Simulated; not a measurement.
# Charge state 0 of V_Li in LiLaO2 (P2_1/c), part 2 of 2

One charge state (0) of a vacancy in LiLaO2 (P2_1/c), run in a cell of 64 host atoms with 1 Li taken out.

Plane-wave PAW DFT, PBEsol and r2SCAN; relaxation and single points of a defect supercell.

So far: The structure; Relaxation, PBEsol.

## 3. Levels and charges at this geometry

Level of this step: plane-wave PAW DFT, PBEsol; single point of a neutral defect supercell on the structure relaxed with PBEsol.

The relaxed structure is kept and the sampling changed to a 2×2×2 shifted mesh. This run also reports how far each state near the gap is spread, and the spin density at the nuclei.

The sampling is now a 2×2×2 shifted mesh.

The input, q0_M1.point/input.yaml:

```yaml
crystal:
  checkpoint: "../q0_M1.relax_smeared.run"
  host: checkpoint
basis:
  ecutwfc: 420
  xc_grid: 2
hamiltonian:
  xc: pbesol
kpoints:
  mp_grid: { grid: [2, 2, 2], shift: [0.5, 0.5, 0.5] }
magnetization:
  spin_polarized: true
  initial_magnetization: 1
  spin_locking: { lock_magnetization: hard }
scf:
  occupations: { method: fermi_dirac, width: 0.01 }
  max_iter: 100
output:
  forces: true
  eigenvalues: true
  charged_corrections:
    epsilon: [4.5, 4.58, 4.51]
    static_epsilon: [[20.94, 0.0, 1.74], [0.0, 19.87, 0.0], [1.74, 0.0, 23.55]]
    defect_position: [0.664295, 0.67611, 0.652774]
  eigenstates: { localisation: true }
  populations: true
  efg: {}
checkpoint:
  read: "../q0_M1.relax_smeared.run"
  write: "../q0_M1.point.run"
  compress: false
  write_wavefunctions: false
  write_every: 100000
```

Launch:

```console
$ dft run input.yaml --threads 4 --pin off --max-ram 7536MiB --backend cpu --events-out ev --progress --plain --runs-dir out
```

Numbers of over 12 decimals in the logs are rounded to 6 here.

Log:

```text
[...]
crystal.checkpoint: the structure is that of <dir>, a `relax` run, at its step 11: its result, under pbesol at a charge of 0 e; 63 atoms read, 0 with a starting moment; crystal.structure_sha256 for this input is
La: projections on atomic orbitals take those of the free atom [Kr 4d10] 4f0 5s2 5p6 5d1 6s2, of charge +0.00 (hamiltonian.pseudopotentials.projection_atoms); the dataset's partial waves leave at most 1.9e-5 of an orbital's norm unspanned inside its sphere
La: output.efg is read without spin–orbit coupling, which moves field gradients at and beside such atoms by some per cent and up to a factor of two; PAW files take it under magnetization.noncollinear and magnetization.spin_orbit
[...]
Crystal: 63 atoms, lattice volume = 819.245 Å³
Basis set: ecut = 420 eV, 16015 PW (Γ), exchange–correlation on 150×128×150 points (8 copies of the dense FFT grid, shifted against one another)
Bands: 270, of which v1, the nominal top of the filled ones, is band 207 counted from 1 (206 counted from 0)
Symmetry: 1 space group operations
[...]
k-points: 4 of 8 (time reversal used)
[...]
Stability of the state it starts from, as read at its close in the collinear treatment: not read negative (Ritz values of 1 − χ₀K, real part plus size of imaginary part, from 1.0 to 1.2, by its mixing steps under no symmetry); [...]
Starting moments: Σ|m| = 1 μB on 63 of 63 sites; this step starts from the density that it was given
[...]
iter 1 solved again at ethr=1.01e-5 eV; its pass at ethr=3.10e-3 eV (dr2=4.18e-2 eV) is discarded
SCF iter   1: F=—  HF=-119670.020113 eV  |F-HF|=—  |Δ(HF+E_count)|=         —  Δρ=1.97e-3 (↑8.98e-5 ↓1.97e-3)  dr2=4.15e-2  dr2_m=7.40e-3  M=1.000 μB ∫|m|=1.133 μB  β_m=0.30  ethr=1.01e-5  ⟨swp⟩=9.5  Hψ=14891  notcnv=0  defer=2
[...]
spin=Collinear: Kerker preconditioning applied to the charge; magnetization (m = ρ↑ − ρ↓) channel mixes plain (no charge-response kernel on spin).
SCF iter   2: F=—  HF=-119670.017700 eV  |F-HF|=—  |Δ(HF+E_count)|=   2.41e-3  Δρ=1.01e-3 (↑3.29e-4 ↓1.01e-3)  dr2=1.00e-2  dr2_m=2.54e-3  M=1.000 μB ∫|m|=1.131 μB  β_m=0.40  ethr=1.01e-5  ⟨swp⟩=4.9  Hψ=2774  notcnv=0  defer=1
[...]
SCF iter  13: F=-119670.016528 eV  HF=-119670.016528 eV  |F-HF|=8.15e-10  |Δ(HF+E_count)|=   1.75e-9  Δρ=3.30e-7 (↑1.88e-7 ↓3.30e-7)  dr2=1.83e-9  dr2_m=1.80e-10  M=1.000 μB ∫|m|=1.132 μB  ethr=4.71e-12  ⟨swp⟩=3.0  Hψ=4305  notcnv=0
SCF 1 converged in 13 iterations: F = -119670.016528 eV  dr2 = 1.83e-9
[...]
SCF converged after 13 iterations
[...]
Magnetization: 1.0000 μB (207.0000 up, 206.0000 down)
Absolute magnetization: 1.1338 μB (∫|ρ↑−ρ↓|, with the PAW one-centre terms)
[...]
Per-site moments (μB) at R_I (Å): [(-0.000214257, 0.786177), (-0.000182974, 0.785838), (-0.000294767, 0.786580), [... 60 left out ...]
Free energy (F): -119670.016528 eV
[...]
Internal energy: -119670.010736 eV  (E = F + TS)
E sigma→0 (E₀):  -119670.013632 eV
Entropy (-TS):   -0.005792 eV (-0.092 meV/atom)
Fermi energy:    8.490052 (↑ 10.490456, ↓ 8.457784) eV
[...]
--- Forces (eV/Å), atoms counted from 1 ---
  atom   1  Li     0.00241650     0.00628360     0.02233545
  atom   2  Li     0.00868542    -0.00167980    -0.01000368
  [... 16 atoms left out ...]
  atom  19  La    -0.04065610    -0.00539058     0.00853954
  [... 6 atoms left out ...]
  atom  26  La    -0.00876246    -0.01135040    -0.01839542
  atom  27  La     0.04366370    -0.02347397     0.01691687
  [... 3 atoms left out ...]
  atom  31  La    -0.07942350     0.01307589    -0.01984124
  [... 7 atoms left out ...]
  atom  39  O     -0.01730335    -0.02613583     0.00010239
  [... 3 atoms left out ...]
  atom  43  O      0.02284869     0.02521428    -0.01108410
  [... 7 atoms left out ...]
  atom  51  O      0.05601848    -0.03881815    -0.01110887
  [... 3 atoms left out ...]
  atom  55  O      0.02824048    -0.01198764     0.00532535
  atom  56  O      0.00807823    -0.00391545    -0.01611707
  [... 7 atoms left out ...]
  max |Σ_I F_I| component: 1.75e-5 eV/Å
--- PAW observables at the nuclei: V_zz in 10²¹ V/m², potentials from the cell's mean, atoms counted from 1 ---
  atom   1  Li V_zz =    +0.118909   η = 0.9976   by run symmetry: allowed
            electrostatic potential = -173.967049 V   contact ρ = 93.102908 e/Å³   contact ρ_s (e/Å³): all electrons -0.003038, valence -0.002994
  [... 34 lines on atoms farther from the defect left out ...]
  atom  19  La V_zz =    +7.291089   η = 0.5561   by run symmetry: allowed
[...]
atom  26  La V_zz =    -9.830855   η = 0.4056   by run symmetry: allowed
[...]
atom  27  La V_zz =   +11.223402   η = 0.8010   by run symmetry: allowed
[...]
atom  31  La V_zz =    -5.323967   η = 0.9259   by run symmetry: allowed
[...]
atom  39  O  V_zz =    -1.174990   η = 0.4637   by run symmetry: allowed
[...]
atom  43  O  V_zz =    +1.610158   η = 0.6276   by run symmetry: allowed
[...]
atom  51  O  V_zz =    -1.352288   η = 0.6340   by run symmetry: allowed
[...]
atom  55  O  V_zz =    -1.719620   η = 0.2989   by run symmetry: allowed
[...]
atom  56  O  V_zz =    +1.819993   η = 0.3771   by run symmetry: allowed
[...]
--- Band table (eV; the first three rows and the last of 8) ---
[...]
[... further k-points left out ...]
--- Löwdin populations: 63 sites ---
  site symbol       q [e]    m [muB]
     0     Li      2.2556    -0.0006
     1     Li      2.2569    -0.0005
  [... 16 atoms left out ...]
    18     La     10.2376    -0.0009
  [... 6 atoms left out ...]
    25     La     10.2195    -0.0023
    26     La     10.1793    -0.0046
  [... 3 atoms left out ...]
    30     La     10.1283    -0.0042
  [... 7 atoms left out ...]
    38      O      6.5155     0.0257
  [... 3 atoms left out ...]
    42      O      6.5794     0.0390
  [... 7 atoms left out ...]
    50      O      6.6120     0.0605
  [... 3 atoms left out ...]
    54      O      6.6364     0.0285
    55      O      6.7068     0.0192
  [... 7 atoms left out ...]
  spilling = 0.004323 (of n_electrons = 413.000000)
```

Wall time 3.8 min (4 threads of Arm Neoverse V1, shared host); peak memory 4.7 GiB.

The column dr2 measures how far the density is from self-consistency, as an energy; F and HF (Harris–Foulkes) agree once it is small.

Under PBEsol at a 2×2×2 shifted mesh the largest force component on this structure is 0.09 eV/Å.

States next to the filling edge at the first k-point, on the run's own zero (eigenstates.tsv). The participation number counts the atoms that a state is spread over, of 63; bands count from 0.

```
spin  band  energy (eV)  occupation  participation  largest share on  share
down   200        8.230        1.00           26.0               O58   0.10
down   201        8.270        1.00           35.8               O42   0.05
down   202        8.302        1.00           31.2               O39   0.06
down   203        8.318        1.00           28.2               O51   0.10
down   204        8.352        1.00           20.5               O43   0.14
down   205        8.444        0.80           32.2               O47   0.05
down   206        8.509        0.01           24.4               O49   0.08
down   207       12.616        0.00           36.9              La24   0.06
down   208       12.658        0.00           40.2              La20   0.05
down   209       12.678        0.00           36.7              La28   0.06
down   210       12.732        0.00           40.0              La26   0.05
  up   201        8.225        1.00           36.1               O60   0.05
  up   202        8.252        1.00           28.2               O63   0.09
  up   203        8.262        1.00           32.5               O57   0.08
  up   204        8.292        1.00           27.5               O43   0.10
  up   205        8.387        1.00           32.4               O58   0.06
  up   206        8.417        1.00           30.3               O63   0.06
  up   207       12.614        0.00           36.9              La24   0.06
  up   208       12.656        0.00           40.1              La20   0.05
  up   209       12.676        0.00           37.0              La28   0.06
  up   210       12.729        0.00           40.0              La26   0.05
  up   211       12.819        0.00           31.8              La18   0.08
```

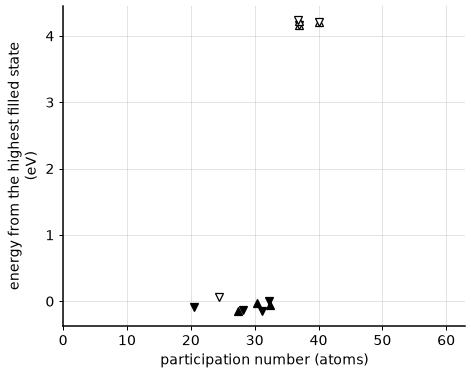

States next to the filling edge at the first k-point: energy against spread. Filled marks are occupied, open marks empty; triangles up and down are the spins.

Valence electrons by atom (Löwdin), nearest atoms first, with the excess over far atoms of the same element, which can also hold differences between inequivalent host sites (the log counts sites from 0):

```
atom  distance from the centre (Å)  electrons  excess
 O51                          2.12      6.612  -0.084
 O55                          2.19      6.636  -0.060
 O43                          2.23      6.579  -0.117
 O39                          2.28      6.516  -0.181
La31                          2.49     10.128  -0.117
La27                          2.82     10.179  -0.066
 O56                          2.95      6.707   0.010
La26                          3.09     10.220  -0.025
```

The largest moments in the atoms' spheres: O46 0.06, O49 0.06, O38 0.05, O51 0.05, O44 0.05, O32 0.04 μB.

Contact couplings A = (2/3) μ0 ge μB gN μN ρs / (2S h), for each element's most abundant magnetic isotope:

```
atom  isotope  distance from the centre (Å)  contact spin density (e/Å³)  A (MHz)
La19    139La                          3.17                      -0.0906     -8.5
La20    139La                          4.61                      -0.0748     -7.1
La27    139La                          2.82                      -0.0737     -7.0
La22    139La                          3.62                      -0.0635     -6.0
La17    139La                          5.44                      -0.0578     -5.5
La30    139La                          5.72                      -0.0531     -5.0
La31    139La                          2.49                      -0.0530     -5.0
La25    139La                          6.46                      -0.0499     -4.7
La24    139La                          5.36                      -0.0478     -4.5
La23    139La                          4.58                      -0.0402     -3.8
```

## 4. Single point, r2SCAN

r2SCAN on the same structure is run to see how far the result rests on the functional, though not on the errors that semilocal functionals share; the sampling changes too, to one point at (¼, ¼, ¼), so differences hold both changes.

The sampling is now one point at (¼, ¼, ¼).

The input, q0_M1.r2scan/input.yaml:

```yaml
crystal:
  checkpoint: "../q0_M1.relax_smeared.run"
  host: checkpoint
basis:
  ecutwfc: 500
  xc_grid: 2
hamiltonian:
  xc: r2scan
kpoints:
  mp_grid: { grid: [1, 1, 1], shift: [0.25, 0.25, 0.25] }
magnetization:
  spin_polarized: true
  initial_magnetization: 1
  spin_locking: { lock_magnetization: hard }
scf:
  occupations: { method: fermi_dirac, width: 0.01 }
  max_iter: 100
output:
  forces: true
  eigenvalues: true
  charged_corrections:
    epsilon: [4.5, 4.58, 4.51]
    static_epsilon: [[20.94, 0.0, 1.74], [0.0, 19.87, 0.0], [1.74, 0.0, 23.55]]
    defect_position: [0.664295, 0.67611, 0.652774]
checkpoint:
  write: "../q0_M1.r2scan.run"
  compress: false
  write_wavefunctions: false
  write_every: 100000
```

Log:

```text
[...]
Warning: This run holds its total moment fixed (magnetization.spin_locking.lock_magnetization: hard) and mixes its density by anderson or broyden (scf.mixing.algorithm, typed or taken by auto). [...]
[...]
Crystal: 63 atoms, lattice volume = 819.245 Å³
Basis set: ecut = 500 eV, 20857 PW (Γ), exchange–correlation on 162×144×162 points (8 copies of the dense FFT grid, shifted against one another)
Bands: 270, of which v1, the nominal top of the filled ones, is band 207 counted from 1 (206 counted from 0)
Symmetry: 1 space group operations
[...]
k-points: 1
[...]
Starting moments: Σ|m| = 1 μB on 63 of 63 sites
[...]
Entropy (-TS):   -0.003816 eV (-0.061 meV/atom)
Fermi energy:    8.364272 (↑ 10.653606, ↓ 8.364249) eV
[...]
--- Forces (eV/Å), atoms counted from 1 ---
  atom   1  Li     0.01216797    -0.02282836    -0.02023644
  atom   2  Li    -0.00401750    -0.03258809    -0.00433459
  [... 16 atoms left out ...]
  atom  19  La     0.00031397     0.07049370     0.04099623
  [... 6 atoms left out ...]
  atom  26  La     0.00480650    -0.05833342    -0.04437423
  atom  27  La    -0.00075782    -0.01285006    -0.04810527
  [... 3 atoms left out ...]
  atom  31  La     0.03519283    -0.03067112     0.01240653
  [... 7 atoms left out ...]
  atom  39  O     -0.09148848    -0.02085116    -0.03077334
  [... 3 atoms left out ...]
  atom  43  O     -0.14551248     0.00482230     0.01999808
  [... 7 atoms left out ...]
  atom  51  O     -0.06272498     0.00242301    -0.09250019
  [... 3 atoms left out ...]
  atom  55  O     -0.06355727     0.09602994     0.15033452
  atom  56  O     -0.01484118    -0.02746071     0.12326341
  [... 7 atoms left out ...]
  max |Σ_I F_I| component: 3.06e-3 eV/Å
--- Band table (eV) ---
[...]
[key lines of the parts left out:]
SCF converged after 20 iterations
Magnetization: 1.0000 μB (207.0000 up, 206.0000 down)
Free energy (F): -121613.439390 eV
```

It took 2.3 min on 4 threads; peak memory 3.6 GiB.

Under r2SCAN at one point at (¼, ¼, ¼) the largest force component on this structure is 0.16 eV/Å, so it isn't at rest in these settings. Filled and empty levels lie 0.06 eV apart, against 0.04 eV under PBEsol at the same k-points.

The largest moments in the atoms' spheres: O49 0.09, O46 0.08, O51 0.07, O44 0.06, O38 0.06, O36 0.05 μB.

From the caveats of place-levels on the PBEsol run of this state at a 2×2×2 shifted mesh, each cut to its opening words:

- charge 0 (1 μB): its displacements don't fall off away from the defect: farther atoms stand 0.042 Å off the host's places
- charge 0 (1 μB): its moments are held at its close (magnetization.spin_locking), by a field of 0.032 eV a Bohr magneton, and its energy and levels are of the state that this [...]

## 5. Summary of results

| Property | Result |
| --- | --- |
| charge | 0 |
| total moment | 1.00 μB, locked in the input |
| energy gained in the first finished relaxation of this state as set up | 1.23 eV, from the randomly displaced start |
| largest displacement from the ideal sites (PBEsol) | 0.53 Å |
| atoms nearest to the centre (PBEsol) | O 2.12, O 2.19, O 2.23, O 2.28, La 2.49, La 2.82 Å |
| states at the filling edge | filled in part |
| largest moment in an atom's sphere | 0.06 μB on O46; 1 other comes within a tenth of that |
| largest moment in an atom's sphere | 0.09 μB on O49; 1 other comes within a tenth of that |

What this shows: At charge 0 the cell relaxes by 1.23 eV from its start (a figure that depends in part on that start) in its first finished relaxation; after the last one (PBEsol) atoms stand up to 0.53 Å from the ideal sites. place-levels (PBEsol) holds charge 0 at 1 μB, and puts (+1/0) at 0.00 eV (with band filling) and (0/−1) at 0.00 eV above the valence top, with a gap of 3.74 eV. The energy fell by 1.234 eV from the randomly displaced start; against the sites as typed, Li7 ends farthest off, by 0.53 Å, once the mean shift is taken out. Under PBEsol at a 2×2×2 shifted mesh, some levels at the filling edge are filled in part, under a smearing of 0.01 eV. Under PBEsol the spin or a carrier reads as spread out; as far as it is, those hyperfine couplings shrink as the cell grows and aren't those of a centre alone. Fixed occupations did not converge here, and a width of 0.01 eV did. What this leaves open: PBEsol makes the gap too small and tends to spread out bound carriers; spin–orbit coupling, which can matter with heavy atoms, is left out.

[Logs are printed without paths, hosts, clocks, repeated set-up lines and the standing remarks that a program may print on its own settings, such as how far it seeks lower states.]

[Hosts, paths, dates, database ids (printed as entryN), source tags and the programs' standing remarks are cut or masked in the printed files.]

[A defect's name tells the site on which it was built; relaxed atoms can leave that site.]

[For some hosts the program warned that the k-mesh of the response run may be too coarse for force constants and the static dielectric constant; such warnings are not shown here.]
